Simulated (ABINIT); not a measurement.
# Quasiparticle gap of AlP (F-43m) in ABINIT, part 2 of 2

Aim: the G0W0 gap of AlP (F-43m) on PBE, step by step.

ABINIT 10.8.3; PBE and many-body steps on it, plane waves. Known limits of the many-body steps: not at the basis limit; coarse k mesh.

So far. Step 2 (Ground state): The gap is indirect, with the least direct gap 1.64 eV higher. Step 3 (Bands along the symmetry lines): The gap is 1.588 eV, as in the run before at this level.

## 4. Empty states on the mesh, 4×4×4 mesh, 315 bands

Level of this step: DFT, PBE, plane waves, norm-conserving pseudopotentials (ABINIT).

The sums over transitions need many empty states on a uniform mesh; this step solves for them.

File run.abi:

```
acell 3*1.0 Angstrom
rprim 
  -0.000000000000 2.736483713000 2.736483713000
  2.736483713000 -0.000000000000 2.736483713000
  2.736483713000 2.736483713000 -0.000000000000
ntypat 2
znucl 13 15
natom 2
typat 1 2
xred 
  0.000000000000 0.000000000000 0.000000000000
  0.750000000000 0.750000000000 0.750000000000
pp_dirpath "pseudos"
pseudos "Al.upf, P.upf"
ecut 18
ngkpt 4 4 4
nshiftk 1
shiftk 0 0 0
kptopt 1
chksymbreak 0
irdden 1
istwfk *1
nband 315
prtvol 0
optdriver 6
gwr_task "HDIAGO"
paral_kgb 0
occopt 1
indata_prefix "in"
outdata_prefix "out"
tmpdata_prefix "tmp"
```

Command:

```console
> OMP_NUM_THREADS=1 mpirun -n 4 abinit run.abi > log
```

Numbers of over 12 decimals in the logs are rounded to 6 here.

What it wrote:

```text
[banner, memory and clock lines left out]
.Version 10.8.3 of ABINIT. v10.8.2 released Aug 2026.

 Symmetries : space group F-4 3 m (#216); Bravais cF (face-center cubic)
[... echo of the input left out ...]
== DATASET  1 ==================================================================
-   mpi_nproc: 4, omp_nthreads: 1 (-1 if OMP is not activated)

--- !DatasetInfo
iteration_state: {dtset: 1, }
dimensions: {natom: 2, nkpt: 8, mband: 315, nsppol: 1, nspinor: 1, nspden: 1, mpw: 1036, }
cutoff_energies: {ecut:  18.0, pawecutdg:  -1.0, }
electrons: {nelect:   8.00000000E+00, charge:   0.00000000E+00, occopt:   1.00000000E+00, tsmear:   1.00000000E-02, }

.Using double precision arithmetic; gwpc =  8

- Reading GS density from: in_DEN

--- Pseudopotential description ------------------------------------------------
- Al Generated using ONCVPSP code by D. R. Hamann
- 13.00000   3.00000  171031                  znucl, zion, pspdat
12 -101130 2 -1 1876                          pspcod,pspxc,lmax,lloc,mmax
     nproj     2     2     2
  pspatm : epsatm=    4.08140545
         --- l  ekb(1:nproj) -->
             0    5.126667    0.728291
             1    7.287548    0.832437
             2   -2.770497   -0.637722
 pspatm: atomic psp has been read  and splines computed

- P Generated using ONCVPSP code by D. R. Hamann
- 15.00000   5.00000  171031                  znucl, zion, pspdat
12 -101130 2 -1 1298                          pspcod,pspxc,lmax,lloc,mmax
     nproj     2     2     2
  pspatm : epsatm=    8.05910421
         --- l  ekb(1:nproj) -->
             0    6.598722    1.052341
             1    3.369366    0.884600
             2   -3.154982   -0.827415
 pspatm: atomic psp has been read  and splines computed

   9.71240773E+01                                ecore*ucvol(ha*bohr**3)

 Total charge density [el/Bohr^3]
)     Maximum=    1.2301E-01  at reduced coord.    0.8000    0.8333    0.8333
)     Minimum=    1.5262E-03  at reduced coord.    0.0000    0.0000    0.0000
   Integrated=    8.0000E+00

 === KS gaps after direct diagonalization ===
 Indirect band gap semiconductor
 Fundamental gap:     1.587 (eV)
   VBM:     3.774 (eV) at k: [ 0.0000E+00,  0.0000E+00,  0.0000E+00]
   CBM:     5.362 (eV) at k: [ 5.0000E-01,  5.0000E-01,  0.0000E+00]
 Direct gap:         3.223 (eV) at k: [ 0.0000E+00,  0.0000E+00,  0.0000E+00]

== END DATASET(S) ==============================================================

 -outvars: echo values of variables after computation  --------
           etotal      0.0000000000E+00
            nband         315
             nkpt           8
          spgroup         216
 [... the other variables as echoed above ...]

 Calculation completed.
```

The job ended after 9.1 s (4 MPI ranks of Intel Xeon Platinum 8259CL at 2.50GHz (Skylake/Cascade Lake), shared host; peak memory 0.4 GiB; 35 s of CPU time).

Numbers from this step:

| Item | Value |
| --- | --- |
| gap | 1.587 eV |
| k of the valence top | 0, 0, 0 |
| k of the conduction bottom | 0.5, 0.5, 0 |
| least direct gap | 3.223 eV |
| k points computed | 8 |
| lowest point of the top converged band, above the valence top | 203.1023 eV |

On this mesh the gap is 1.587 eV.

## 5. Screening, 4×4×4 mesh, 307 bands, screening to 261.2 eV

The RPA dielectric matrix is built and inverted for each q.

This step: RPA screening on PBE, plane waves, norm-conserving pseudopotentials.

Edit run.abi of step 4 so:

```diff
@@ -20,10 +20,11 @@
 chksymbreak 0
-irdden 1
 istwfk *1
-nband 315
-prtvol 0
-optdriver 6
-gwr_task "HDIAGO"
-paral_kgb 0
 occopt 1
+irdwfk 1
+optdriver 3
+nband 307
+ecuteps 9.6
+inclvkb 2
+awtr 1
+symchi 1
 indata_prefix "in"
```

What it wrote:

```text
.Version 10.8.3 of ABINIT. v10.8.2 released Aug 2026.

 Symmetries : space group F-4 3 m (#216); Bravais cF (face-center cubic)
[... echo of the input left out ...]
== DATASET  1 ==================================================================
-   mpi_nproc: 4, omp_nthreads: 1 (-1 if OMP is not activated)

--- !DatasetInfo
iteration_state: {dtset: 1, }
dimensions: {natom: 2, nkpt: 8, mband: 307, nsppol: 1, nspinor: 1, nspden: 1, mpw: 1036, }
cutoff_energies: {ecut:  18.0, pawecutdg:  -1.0, }
electrons: {nelect:   8.00000000E+00, charge:   0.00000000E+00, occopt:   1.00000000E+00, tsmear:   1.00000000E-02, }

 SCREENING: Calculation of the susceptibility and dielectric matrices

 Based on a program developped by R.W. Godby, V. Olevano, G. Onida, and L. Reining.
 Incorporated in ABINIT by V. Olevano, G.-M. Rignanese, and M. Torrent.
.Using double precision arithmetic ; gwpc =  8

[... cell and pseudopotentials left out ...]
--------------------------------------------------------------------------------

 ==== K-mesh for the wavefunctions ====
 Number of points in the irreducible wedge :     8
[... list of points left out ...]
 Together with 24 symmetry operations and time-reversal symmetry
 yields    64 points in the full Brillouin Zone.

 ==== Q-mesh for the screening function ====
 Number of points in the irreducible wedge :     8
[... list of points left out ...]
 Together with 24 symmetry operations and time-reversal symmetry
 yields    64 points in the full Brillouin Zone.

 setmesh: FFT mesh size selected  =    25x   25x   25
          total number of points  =        15625

 vcoul_init : cutoff-mode = AUXILIARY_FUNCTION
 q-points for optical limit:   1
     1)      0.000010    0.000020    0.000030

- screening: taking advantage of time-reversal symmetry
- Maximum band index for partially occupied states nbvw = 4
- Remaining bands to be divided among processors   nbcw = 303
- Number of bands treated by each node ~75

 Number of electrons calculated from density =    8.0000; Expected =    8.0000
 average of density, n =  0.028926
 r_s =    2.0209
 omega_plasma =   16.4058 [eV]

 calculating chi0 at frequencies [eV] :
  1    0.000000E+00    0.000000E+00
  2    0.000000E+00    1.640582E+01

--------------------------------------------------------------------------------
  q-point number  1        q = ( 0.000000, 0.000000, 0.000000) [r.l.u.]
--------------------------------------------------------------------------------
[... chi0 elements left out ...]
 For q-point:  0.000010 0.000020 0.000030
  dielectric constant =  10.7345
  dielectric constant without local fields =  12.2239

  Average fulfillment of the sum rule on Im[epsilon] for q-point    1 :     94.76  [%]
[... wings left out ...]
  q-point number  2        q = ( 0.250000, 0.000000, 0.000000) [r.l.u.]
--------------------------------------------------------------------------------
[... chi0 elements left out ...]
  Average fulfillment of the sum rule on Im[epsilon] for q-point    2 :     95.00  [%]

 [... 6 further q-points ...]
```

It took 84 s on 4 MPI ranks; peak memory 1 GiB; 5.6 min of CPU time.

Numbers from this step:

```yaml
eps_infinity_with_local_fields_on_this_mesh_along_the_program_s_q_direction: 10.73
the_same_without_local_fields: 12.22
plasma_frequency: 16.41 eV
plane_waves_in_the_screening_matrix: 411
```

Local fields lower ε∞ by 12 %. On a Γ-centred mesh this coarse the value itself is usually too large, while a short band sum pulls it down.

## 6. Self-energy, 4×4×4 mesh, 307 bands, screening to 261.2 eV

The self-energy is evaluated for the states that the input lists, and the levels follow from it, in one-shot runs by the linearised quasiparticle equation.

This step: G0W0 on PBE, plane waves, norm-conserving pseudopotentials.

Edit run.abi of step 5 so:

```diff
@@ -23,8 +23,17 @@
 irdwfk 1
-optdriver 3
+optdriver 4
 nband 307
+gwcalctyp 0
+ecutsigx 18
+symsigma 1
+nkptgw 2
+kptgw 
+  0.0000000000 0.0000000000 0.0000000000
+  0.5000000000 0.5000000000 0.0000000000
+bdgw 
+  2 8
+  3 6
 ecuteps 9.6
-inclvkb 2
-awtr 1
-symchi 1
+irdscr 1
+ppmodel 1
 indata_prefix "in"
```

What it wrote:

```text
.Version 10.8.3 of ABINIT. v10.8.2 released Aug 2026.

 Symmetries : space group F-4 3 m (#216); Bravais cF (face-center cubic)
[... echo of the input left out ...]
== DATASET  1 ==================================================================
-   mpi_nproc: 4, omp_nthreads: 1 (-1 if OMP is not activated)

--- !DatasetInfo
iteration_state: {dtset: 1, }
dimensions: {natom: 2, nkpt: 8, mband: 307, nsppol: 1, nspinor: 1, nspden: 1, mpw: 1036, }
cutoff_energies: {ecut:  18.0, pawecutdg:  -1.0, }
electrons: {nelect:   8.00000000E+00, charge:   0.00000000E+00, occopt:   1.00000000E+00, tsmear:   1.00000000E-02, }

 SIGMA: Calculation of the GW corrections

 Based on a program developped by R.W. Godby, V. Olevano, G. Onida, and L. Reining.
 Incorporated in ABINIT by V. Olevano, G.-M. Rignanese, and M. Torrent.
.Using double precision arithmetic ; gwpc =  8

[... cell and pseudopotentials left out ...]
--------------------------------------------------------------------------------

 ==== K-mesh for the wavefunctions ====
 Number of points in the irreducible wedge :     8
[... list of points left out ...]
 Together with 24 symmetry operations and time-reversal symmetry
 yields    64 points in the full Brillouin Zone.

 ==== Q-mesh for screening function ====
 Number of points in the irreducible wedge :     8
[... list of points left out ...]
 Together with 24 symmetry operations and time-reversal symmetry
 yields    64 points in the full Brillouin Zone.

 vcoul_init : cutoff-mode = AUXILIARY_FUNCTION
 q-points for optical limit:   1
     1)      0.000010    0.000020    0.000030
 setmesh: FFT mesh size selected  =    27x   27x   27
          total number of points  =        19683

 Number of electrons calculated from density =    8.0000; Expected =    8.0000
 average of density, n =  0.028926
 r_s =    2.0209
 omega_plasma =   16.4058 [eV]

 === KS Band Gaps ===
  >>>> For spin  1
   Minimum direct gap =   3.2230 [eV], located at k-point      :   0.0000  0.0000  0.0000
   Fundamental gap    =   1.5875 [eV], Top of valence bands at :   0.0000  0.0000  0.0000
                                       Bottom of conduction at :   0.5000  0.5000  0.0000
 SIGMA fundamental parameters:
 PLASMON POLE MODEL  1
 number of plane-waves for SigmaX                  965
 number of plane-waves for SigmaC and W            411
 number of plane-waves for wavefunctions           965
 number of bands                                   307
 number of independent spin polarizations            1
 number of spinorial components                      1
 number of k-points in IBZ                           8
 number of q-points in IBZ                           8
 number of symmetry operations                      24
 number of k-points in BZ                           64
 number of q-points in BZ                           64
 number of frequencies for dSigma/dE                 9
 frequency step for dSigma/dE [eV]                0.25
 number of omega for Sigma on real axis              0
 max omega for Sigma on real axis  [eV]           0.00
 zcut for avoiding poles [eV]                     0.10

 EPSILON^-1 parameters (SCR file):
 dimension of the eps^-1 matrix on file            411
 dimension of the eps^-1 matrix used               411
 number of plane-waves for wavefunctions           965
 number of bands                                   307
 number of q-points in IBZ                           8
 number of frequencies                               2
 number of real frequencies                          1
 number of imag frequencies                          1

 matrix elements of self-energy operator (all in [eV])

 Perturbative Calculation

--- !SelfEnergy_ee
iteration_state: {dtset: 1, }
kpoint     : [   0.000,    0.000,    0.000, ]
spin       : 1
KS_gap     :    3.223
QP_gap     :    4.130
Delta_QP_KS:    0.907
data: !SigmaeeData |
     Band     E0 <VxcDFT>   SigX SigC(E0)      Z dSigC/dE  Sig(E)    E-E0       E
        2   3.774 -11.888 -14.159   1.208   0.765  -0.308 -12.700  -0.812   2.962
        3   3.774 -11.888 -14.159   1.208   0.765  -0.308 -12.700  -0.812   2.962
        4   3.774 -11.888 -14.159   1.208   0.765  -0.308 -12.700  -0.812   2.962
        5   6.997 -10.045  -5.478  -4.445   0.778  -0.285  -9.951   0.095   7.092
        6   8.322  -9.511  -4.889  -4.402   0.776  -0.288  -9.340   0.171   8.493
        7   8.322  -9.511  -4.889  -4.402   0.776  -0.288  -9.340   0.171   8.493
        8   8.322  -9.511  -4.889  -4.402   0.776  -0.288  -9.340   0.171   8.493

--- !SelfEnergy_ee
iteration_state: {dtset: 1, }
kpoint     : [   0.500,    0.500,    0.000, ]
spin       : 1
KS_gap     :    3.678
QP_gap     :    4.581
Delta_QP_KS:    0.903
data: !SigmaeeData |
     Band     E0 <VxcDFT>   SigX SigC(E0)      Z dSigC/dE  Sig(E)    E-E0       E
        3   1.684 -10.947 -14.037   1.902   0.755  -0.325 -11.844  -0.896   0.787
        4   1.684 -10.947 -14.037   1.902   0.755  -0.325 -11.844  -0.896   0.787
        5   5.362  -8.245  -4.458  -3.778   0.794  -0.259  -8.238   0.007   5.369
        6   6.246  -8.972  -4.931  -3.881   0.790  -0.266  -8.846   0.126   6.372

== END DATASET(S) ==============================================================
================================================================================

 -outvars: echo values of variables after computation  --------
           etotal      0.0000000000E+00
            nband         307
             nkpt           8
          spgroup         216
 [... the other variables as echoed above ...]

 Calculation completed.
```

Wall time 1.8 min (4 MPI ranks); peak memory 1.3 GiB; 7.3 min of CPU time.

This step gave:

| Item | Value |
| --- | --- |
| G0W0 gap on the points computed | 2.407 eV |
| starting gap on the mesh | 1.587 eV |
| k of the valence top | 0, 0, 0 |
| k of the conduction bottom | 0.5, 0.5, 0 |
| Z at the valence top | 0.765 |
| Z at the conduction bottom | 0.794 |
| least direct G0W0 gap on the computed points | 4.130 eV |

The gap on the mesh goes from 1.59 eV to 2.41 eV, a correction of +0.82 eV.

Limits: finite bands, cutoff and mesh; coarse k mesh. v1 is the top filled band, c1 the lowest empty one. The levels before and after the correction (eV, zero at the valence-band top of each column):

|  | conduction bottom | valence top |
| --- | --- | --- |
| Kohn-Sham | 1.59 | 0.00 |
| G0W0 | 2.41 | 0.00 |

|  | level | energy (eV) |
| --- | --- | --- |
| Kohn-Sham | Γ v3-v1 | 0.000 |
| Kohn-Sham | Γ c1 | 3.223 |
| Kohn-Sham | Γ c2-c4 | 4.548 |
| Kohn-Sham | (0.5 0.5 0) v2-v1 | -2.091 |
| Kohn-Sham | (0.5 0.5 0) c1 | 1.587 |
| Kohn-Sham | (0.5 0.5 0) c2 | 2.472 |
| G0W0 | Γ v3-v1 | 0.000 |
| G0W0 | Γ c1 | 4.130 |
| G0W0 | Γ c2-c4 | 5.531 |
| G0W0 | (0.5 0.5 0) v2-v1 | -2.175 |
| G0W0 | (0.5 0.5 0) c1 | 2.407 |
| G0W0 | (0.5 0.5 0) c2 | 3.410 |

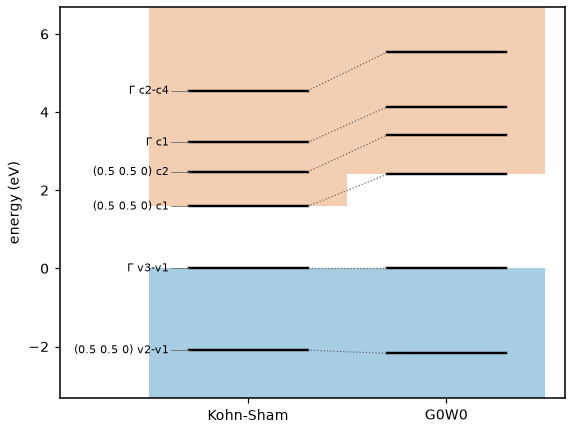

Levels before and after the correction. Shaded: valence and conduction bands.

## 7. Where the time went

Times are wall times on 4 MPI ranks of Intel Xeon Platinum 8259CL at 2.50GHz (Skylake/Cascade Lake), shared host, good to a factor of about two.

| step | time | share | memory (GiB) |
| --- | --- | --- | --- |
| ground state | 5.1 s | 2 % | 0.26 |
| bands along the symmetry lines | 8.5 s | 4 % | 0.26 |
| empty states on the mesh | 9.1 s | 4 % | 0.4 |
| screening | 84 s | 39 % | 1.0 |
| self-energy | 1.8 min | 51 % | 1.3 |

## 8. What came out

```json
{"PBE gap": "1.59 eV, indirect", "G0W0 gap on the mesh": "2.41 eV", "GW settings": "4×4×4 mesh, 307 bands, screening to 261.2 eV, Godby-Needs plasmon pole", "known limits": "not at the basis limit; coarse k mesh"}
```

What this shows: G0W0 moves the gap on the mesh from 1.59 eV to 2.41 eV (+0.82 eV), with Z of 0.77 and 0.79 at the edges. Local fields lower the RPA ε∞ on this mesh from 12.22 to 10.73; a Γ-centred mesh this coarse tends to raise both, most where the direct gap is narrow, while a short band sum lowers them. Only 2 of the mesh's irreducible points were corrected, so a valley elsewhere could overtake. Bands and cutoff are finite, so the gap is not at the basis limit. The miss can reach some tenths of an eV and take either sign; the mesh is an error of its own. In the G0W0 run levels were corrected at 2 k points alone, so a gap called «on the mesh» is the least over those, and an edge elsewhere would be missed. The 4×4×4 mesh is coarse for this cell, which bears on the long-range parts of exchange and screening.

[Paths, hosts, dates, memory and timing lines, banners, echoed tables and standing remarks are left out of the program output.]

[Logs are printed without paths, hosts, clocks, repeated set-up lines and the standing remarks that a program may print on its own settings, such as how far it seeks lower states.]

[Runs of the session that timed out or met a known fault of the program may be left out.]

[Hosts, paths, dates, database ids (printed as entryN), source tags and the programs' standing remarks are cut or masked in the printed files.]

[G0W0 gaps are taken among the corrected bands and points alone; a level outside them can change the order at an edge.]

[Where the unnamed code stands beside ABINIT at settings called matched, ABINIT's density can come from a denser mesh and the files from another edition; pairs whose starting gaps differed by over 0.03 eV were left out, so agreement reads better than it is.]
